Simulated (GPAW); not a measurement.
# A spectrum of NaI on a coarse and a fine mesh

NaI (space group Fm3̄m, No. 225); a = 6.473 Å. Two runs with PBE in GPAW differ in the mesh of k-points. The plot shows ε₂, with Lorentzian lines of 0.30 eV full width. The finer run also keeps more bands (60 against 41), which lie too high to show in the plot.

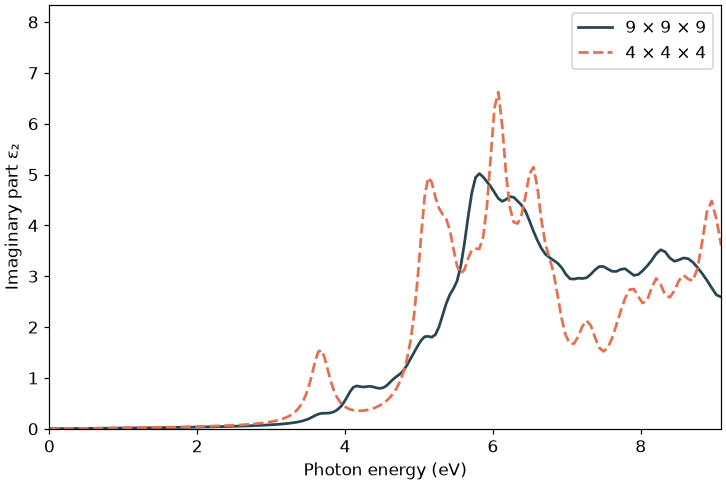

The two curves differ by up to 47 % of the tallest peak. The coarse mesh has peaks at 3.7, 5.1 and 9.0 eV where the fine one gives less than two thirds of the height. With few points each transition shows as a line of its own, so such peaks belong largely to the sampling, not to the crystal.

Values given without a source come from calculations.

Measured cost of this study's runs, whether or not they are used above (GPAW, PBE, NaI, 2 atoms, cutoff 500 eV), all on 1 thread of Arm Neoverse V2, shared host:

| run | k-mesh | local-field cutoff | wall time |
| --- | --- | --- | --- |
| SCF | 6×6×6 | – | 5.2 s |
| states at fixed density | 9×9×9 | – | 96 s |
| dielectric function | 9×9×9 | 60 eV | 10 s |
| states at fixed density | 4×4×4 | – | 17 s |
| dielectric function | 4×4×4 | 60 eV | 3.6 s |

Each time is that of one step. Some steps read the files of earlier runs, which need not all be listed here.
